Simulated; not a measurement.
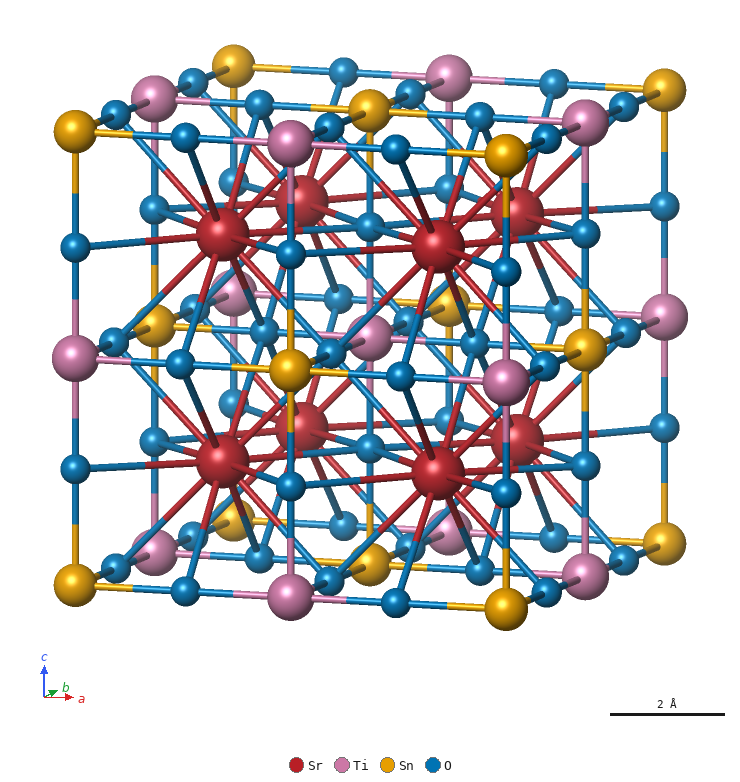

Fig. 1: The structure as given in the input (ball-and-stick view of the cell 4 times as large as that of the calculation, set on its symmetry axes, seen slightly off an axis).

# Single-point calculation, with input and output: Sr$_{2}$TiSnO$_{6}$

Sr$_{2}$TiSnO$_{6}$ (Fm-3m, 10 atoms in the cell), computed with DFT PBEsol+U, scalar-relativistic, plane waves, PAW, Ueff = 4 eV on Ti d, no spin polarisation.

The structure derives from a Materials Project entry.

Log:
```
Sr: projections on atomic orbitals take those of the free atom [Ar 3d10] 4s2 4p6 5s2, of charge +0.00 (hamiltonian.pseudopotentials.projection_atoms); the dataset's partial waves leave at most 2.8e-6 of an orbital's norm unspanned inside its sphere
Ti: projections on atomic orbitals take those of the free atom [Ne] 3s2 3p6 3d2 4s2, of charge +0.00 (hamiltonian.pseudopotentials.projection_atoms); the dataset's partial waves leave at most 4.1e-7 of an orbital's norm unspanned inside its sphere
Sn: projections on atomic orbitals take those of the free atom [Kr] 4d10 5s2 5p2, of charge +0.00 (hamiltonian.pseudopotentials.projection_atoms); the dataset's partial waves leave at most 5.0e-6 of an orbital's norm unspanned inside its sphere
O: projections on atomic orbitals take those of the free atom [He] 2s2 2p4, of charge +0.00 (hamiltonian.pseudopotentials.projection_atoms); the dataset's partial waves leave at most 1.9e-8 of an orbital's norm unspanned inside its sphere
Engine: dft, x86_64-unknown-linux-gnu
Pseudopotentials: kind: paw
Pseudopotential: Sr, paw, valence charge 10, recommended cutoff 420 eV (normal), Sr.paw
Pseudopotential: Ti, paw, valence charge 12, recommended cutoff 420 eV (normal), Ti.paw
Pseudopotential: Sn, paw, valence charge 14, recommended cutoff 420 eV (normal), Sn.paw
Pseudopotential: O, paw, valence charge 6, recommended cutoff 420 eV (normal), O.paw
Functional definition: PBEsol
  exchange = pbesol_x
  correlation = pbesol_c
Crystal: 10 atoms, lattice volume = 130.830 Å³
Basis set: ecut = 420 eV, 2637 PW (Γ), exchange–correlation on 80×80×80 points (8 copies of the dense FFT grid, shifted against one another)
Bands: 51, of which v1, the nominal top of the filled ones, is band 41 counted from 1 (40 counted from 0)
Symmetry: 48 space group operations
Space group: Fm-3m (ITA 225), of the structure as read, at distance tolerance 5.1e-5 Å
k-points: 16 of 216
Non-local potential: Sr, projectors of the file, l = 0: 3, l = 1: 2, l = 2: 2
Non-local potential: Ti, projectors of the file, l = 0: 3, l = 1: 2, l = 2: 3, l = 3: 1
Non-local potential: Sn, projectors of the file, l = 0: 2, l = 1: 2, l = 2: 2, l = 3: 2
Non-local potential: O, projectors of the file, l = 0: 2, l = 1: 2, l = 2: 1
PAW form: soft (Blöchl's): semilocal exchange-correlation on the pseudo side does not see the compensation charge
PAW frozen core: Sr, regenerated for the run's functional, and the local potential with it (the file was generated under x = pbe(κ = 0.804, μ = 0.2195149727645171), c = pbe(β = 0.06672455060314922))
PAW frozen core: Ti, regenerated for the run's functional, and the local potential with it (the file was generated under x = pbe(κ = 0.804, μ = 0.2195149727645171), c = pbe(β = 0.06672455060314922))
PAW frozen core: Sn, regenerated for the run's functional, and the local potential with it (the file was generated under x = pbe(κ = 0.804, μ = 0.2195149727645171), c = pbe(β = 0.06672455060314922))
PAW frozen core: O, regenerated for the run's functional, and the local potential with it (the file was generated under x = pbe(κ = 0.804, μ = 0.2195149727645171), c = pbe(β = 0.06672455060314922))
PAW one-centre angular grid: Sr, 110 points (default); XC on 64 Gauss nodes
PAW one-centre angular grid: Ti, 590 points (default); XC on 64 Gauss nodes
PAW one-centre angular grid: Sn, 590 points (default); XC on 64 Gauss nodes
PAW one-centre angular grid: O, 110 points (default); XC on 64 Gauss nodes
Initial density: superposition of atomic densities (chi_scale 0.1, normalization cell, long waves of neutral atoms under a Hubbard term (reshape's long-wave potential 0.00 eV rms, cloud 2.61 Å wide))
Initial wavefunctions: pseudopotential atomic-orbital guess
Functional: x = pbesol(κ = 0.804, μ = 0.12345679012345678), c = pbesol(β = 0.046)
SCF iter   1: F=—  HF=-18783.206821 eV  |F-HF|=—  |Δ(HF+E_count)|=         —  Δρ=5.88e-2  dr2=4.58e0  ethr=3.10e-3  ⟨swp⟩=10.2  Hψ=4363  notcnv=0  defer=1
preconditioner: auto → Resta (q_TF=auto, 2.524 Å⁻¹)  ε∞=4.3  [insulator: Δε(μ)=3.894 eV  Ē_g=15.020 eV  σ=0.050 eV  W_gap=1.00  n_scr=26 (ndim 8)  ℏωp=27.2 eV  f_vac=0.000  D(μ)=0.00/eV (n_scr^D=0)  ε∞_Penn≈4.3]
SCF iter   2: F=—  HF=-18782.184527 eV  |F-HF|=—  |Δ(HF+E_count)|=    1.02e0  Δρ=3.06e-2  dr2=1.31e0  ethr=3.10e-3  ⟨swp⟩=3.0  Hψ=1478  notcnv=0  defer=78
SCF iter   3: F=—  HF=-18781.868126 eV  |F-HF|=—  |Δ(HF+E_count)|=   3.16e-1  Δρ=1.05e-2  dr2=1.67e-1  ethr=1.60e-3  ⟨swp⟩=3.1  Hψ=1462  notcnv=0  defer=78
SCF iter   4: F=—  HF=-18781.849489 eV  |F-HF|=—  |Δ(HF+E_count)|=   1.86e-2  Δρ=5.58e-3  dr2=3.25e-2  ethr=2.03e-4  ⟨swp⟩=3.3  Hψ=2060  notcnv=0  defer=86
SCF iter   5: F=—  HF=-18781.847097 eV  |F-HF|=—  |Δ(HF+E_count)|=   2.39e-3  Δρ=1.82e-3  dr2=3.08e-3  ethr=3.96e-5  ⟨swp⟩=2.0  Hψ=1091  notcnv=0  defer=86
SCF iter   6: F=—  HF=-18781.847231 eV  |F-HF|=—  |Δ(HF+E_count)|=   1.34e-4  Δρ=4.41e-4  dr2=2.42e-4  ethr=3.76e-6  ⟨swp⟩=2.1  Hψ=1207  notcnv=0  defer=86
SCF iter   7: F=—  HF=-18781.847316 eV  |F-HF|=—  |Δ(HF+E_count)|=   8.49e-5  Δρ=9.05e-5  dr2=1.02e-5  ethr=2.95e-7  ⟨swp⟩=3.0  Hψ=1503  notcnv=0  defer=86
SCF iter   8: F=—  HF=-18781.847309 eV  |F-HF|=—  |Δ(HF+E_count)|=   6.90e-6  Δρ=2.48e-5  dr2=1.25e-6  ethr=1.24e-8  ⟨swp⟩=2.0  Hψ=1292  notcnv=0  defer=86
SCF iter   9: F=-18781.847309 eV  HF=-18781.847309 eV  |F-HF|=3.34e-8  |Δ(HF+E_count)|=   1.18e-7  Δρ=6.29e-6  dr2=6.79e-8  ethr=1.22e-10  ⟨swp⟩=15.2  Hψ=5164  notcnv=0
SCF 1 converged in 9 iterations: F = -18781.847309 eV  dr2 = 6.79e-8
  greatest PAW one-centre occupation: 0.999 electrons in one spin orbital (limit 2), on the Ti atom at site 2 (counted from 0), in its partial waves of l = 0
```

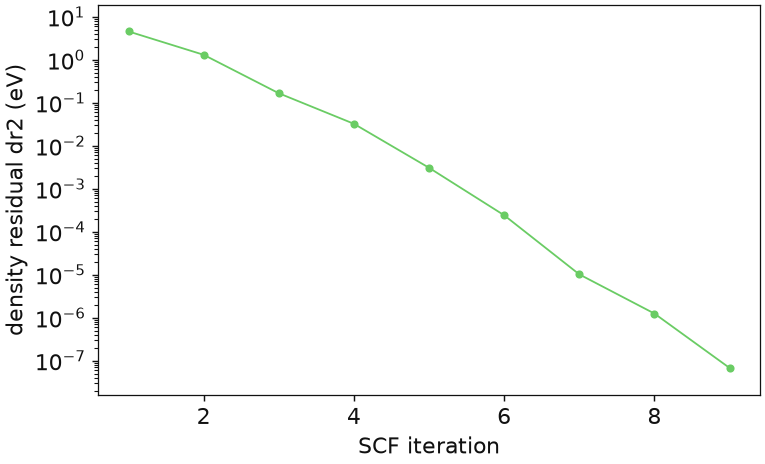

Fig. 2: Convergence of the self-consistent field: density residual dr2 against the SCF iteration. The residual falls at every step.

```
SCF converged after 9 iterations
Free energy (F): -18781.847309 eV
Harris-Foulkes:  -18781.847309 eV  (|F-HF|=3.34e-8)
Internal energy: -18781.847309 eV  (E = F + TS)
E sigma→0 (E₀):  -18781.847309 eV
Fermi energy:    10.756876 eV
--- Per-component energies (eV) ---
  E_band       = -349.574161
  E_kinetic    = 1999.003703
  E_local      = -4844.361065  (includes V_loc(G=0)·N_el)
  E_nonlocal   = 670.221522
  E_hartree    = 1880.937893
  E_xc         = -1257.326017
  E_vxc        = -1104.794910  (∫ρ·V_xc dr)
  E_hubbard    = 3.386405  (on-site DFT+U / exact-exchange correction)
  E_vhub       = 2.348120  (the Hubbard potential's part of the band-sum identity)
  E_paw        = -11297.831423  (= ΣΔE_a)
  E_vpaw       = -833.883478  (= ΣTr[D̂ρ^β])
  E_aug_tail   = 0.014779  (compensation charges beyond the density's cutoff)
  E_ewald      = -5936.797752
  E_core_change = 0.904646  (= ΣΔE_core)
  E_smearing   = -0.000000  (= −TS)
  E_closure    = -0.000000  (closes the sum)
  Σ components = -18781.847309   (vs F -18781.847309, Δ=0.00e0)
--- Forces (eV/Å), atoms counted from 1 ---
  atom   1  Sr     0.00000000     0.00000000     0.00000000
  atom   2  Sr    -0.00000000    -0.00000000    -0.00000000
  atom   3  Ti     0.00000000    -0.00000000     0.00000000
  atom   4  Sn    -0.00000000    -0.00000000    -0.00000000
  atom   5  O     -0.06682550     0.00000000     0.00000000
  atom   6  O      0.06682550    -0.00000000     0.00000000
  atom   7  O     -0.00000000    -0.06682550     0.00000000
  atom   8  O      0.00000000     0.06682550     0.00000000
  atom   9  O      0.00000000    -0.00000000    -0.06682550
  atom  10  O      0.00000000    -0.00000000     0.06682550
  max |Σ_I F_I| component: 3.12e-17 eV/Å
--- Stress (GPa, compression-positive) ---
       -5.750653      -0.000000      -0.000000
       -0.000000      -5.750653       0.000000
        0.000000      -0.000000      -5.750653
  P = ⅓ Tr σ = -5.7507 GPa (-57.507 kbar)
--- Band table (eV; the first three rows and the last of 16) ---
  k-point 0: bands = ["-48.0991", "-24.4211", "-24.4211", "-24.4211", "-23.6314", "-23.5910", "-11.1058", "-11.1058", "-10.5527", "-10.5527", "-10.5527", "-8.3697", "-7.0089", "-7.0089", "-7.0089", "-6.1870", "-6.1870", "-5.8013", "-5.8013", "-5.8013", "-5.6332", "-5.6332", "-5.6332", "1.9446", "5.3174", "5.3174", "5.3174", "6.2045", "6.2045", "6.2045", "6.5175", "6.5175", "8.1728", "8.1728", "8.1728", "8.5750", "8.5750", "8.5750", "9.2672", "9.2672", "9.2672", "12.5875", "12.5875", "12.5875", "13.2097", "14.4139", "14.4139", "15.2576", "15.2576", "15.2576", "15.5028"]
  k-point 1: bands = ["-48.0991", "-24.4218", "-24.4211", "-24.4211", "-23.6277", "-23.5926", "-11.1055", "-11.1055", "-10.5522", "-10.5522", "-10.5514", "-8.3426", "-7.2210", "-7.0632", "-7.0632", "-6.2236", "-6.2236", "-5.7463", "-5.7463", "-5.6530", "-5.5703", "-5.5703", "-5.5628", "2.1407", "5.0972", "5.1630", "5.1630", "6.1366", "6.2493", "6.2493", "6.7269", "6.7269", "7.9551", "7.9551", "8.1218", "8.2386", "8.6003", "8.6003", "9.0664", "9.0664", "9.1863", "12.6140", "12.6584", "12.6584", "13.6337", "14.7263", "14.7263", "15.0590", "15.0590", "15.4631", "15.8576"]
  k-point 2: bands = ["-48.0991", "-24.4233", "-24.4211", "-24.4211", "-23.6183", "-23.5979", "-11.1049", "-11.1049", "-10.5513", "-10.5513", "-10.5488", "-8.2373", "-7.6173", "-7.1575", "-7.1575", "-6.2890", "-6.2890", "-5.6322", "-5.6322", "-5.4706", "-5.4706", "-5.4366", "-5.4171", "2.6104", "4.6180", "4.9351", "4.9351", "6.0952", "6.3776", "6.3776", "7.0672", "7.0672", "7.2232", "7.5470", "7.5470", "8.4219", "8.5944", "8.5944", "8.7286", "8.7286", "8.9709", "12.6450", "12.7494", "12.7494", "14.3961", "14.7669", "14.7669", "15.4900", "15.4900", "15.8789", "16.4064"]
  k-point 15: bands = ["-48.0991", "-24.4238", "-24.4221", "-24.4213", "-23.6091", "-23.6022", "-11.1327", "-11.1036", "-10.5494", "-10.5490", "-10.5481", "-8.2119", "-7.6651", "-7.3059", "-7.1401", "-6.5785", "-6.1991", "-5.5782", "-5.5621", "-5.5120", "-5.3843", "-5.2778", "-5.1924", "2.4981", "4.8269", "5.4208", "5.7011", "5.7636", "6.3512", "6.4388", "6.8517", "6.8728", "7.1843", "7.5057", "7.5652", "7.7392", "7.8433", "7.9942", "8.1119", "8.3868", "8.9716", "12.6713", "12.6842", "12.9748", "13.1552", "15.0613", "16.3471", "16.4943", "16.7551", "16.7878", "17.0968"]
Occupation matrices written to [file]
--- Bader charges: 10 sites ---
  site symbol  charge [e]  shift [e]
     0     Sr      1.5933     0.0000
     1     Sr      1.5933     0.0000
     2     Ti      2.3653     0.0037
     3     Sn      2.4091     0.0153
     4      O     -1.3268     0.0032
     5      O     -1.3268     0.0032
     6      O     -1.3268     0.0032
     7      O     -1.3268     0.0032
     8      O     -1.3268     0.0032
     9      O     -1.3268     0.0032
  estimated error of the sums over rays = 8.3e-4 e
```

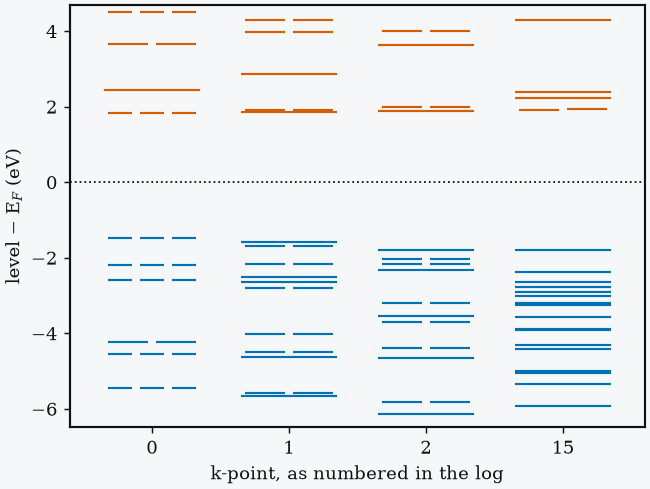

Fig. 3: Kohn–Sham levels near the Fermi level (dotted) at the few k-points that the log prints; levels within 0.02 eV of each other stand side by side. Among these points the highest filled and lowest empty levels are 3.32 eV apart; the gap on the full mesh, 2.98 eV, has an edge at a point that isn't printed.

The run was set up as follows.

Input file:
```yaml
crystal:
  lattice:
    - [0.0, 4.02926758, 4.02926758]
    - [4.02926758, 0.0, 4.02926758]
    - [4.02926758, 4.02926758, 0.0]
  atoms:
    - { symbol: Sr, position: [0.25, 0.25, 0.25] }
    - { symbol: Sr, position: [0.75, 0.75, 0.75] }
    - { symbol: Ti, position: [0.5, 0.5, 0.5] }
    - { symbol: Sn, position: [0.0, 0.0, 0.0] }
    - { symbol: O, position: [0.74410874, 0.25589126, 0.25589126] }
    - { symbol: O, position: [0.25589126, 0.74410874, 0.74410874] }
    - { symbol: O, position: [0.25589126, 0.74410874, 0.25589126] }
    - { symbol: O, position: [0.74410874, 0.25589126, 0.74410874] }
    - { symbol: O, position: [0.25589126, 0.25589126, 0.74410874] }
    - { symbol: O, position: [0.74410874, 0.74410874, 0.25589126] }
basis:
  ecutwfc: 420
  fft_grid_basis: typed
kpoints:
  mp_grid: { grid: [6, 6, 6] }
hamiltonian:
  xc: pbesol
  hubbard: { sites: [{ species: Ti, l: d, u_eff: 4.0 }] }
  pseudopotentials: { kind: paw }
scf:
  occupations: { method: gaussian, width: 0.05 }
output:
  forces: true
  stress: true
  eigenvalues: true
  bader: true
  write_density: true
  volumetric_format: npy
```

Launch command:
```bash
dft run input.yaml --threads 2 --pin off --max-ram 4096MiB --backend cpu --events-out ev --progress --plain --runs-dir out
```

Results in brief:

| quantity | value |
| --- | --- |
| outcome | converged |
| space group (tolerance 0.01 Å) | Fm-3m (225) |
| electrons treated | 82 |
| free energy | −18781.8473 eV |
| Fermi energy | 10.757 eV |
| gap on the k-point mesh | 2.98 eV |
| pressure | −5.75 GPa |
| largest force (length of the vector) | 0.067 eV/Å |
| hardware | 2 threads of AMD EPYC (Zen 3), 189 GiB of memory available, shared host |
| wall time | 2.2 min (CPU time 3.6 min) |
| peak memory | 0.57 GiB |

Notes:

The cell is under a tension of 5.8 GPa at this level, so it is not at its equilibrium volume.
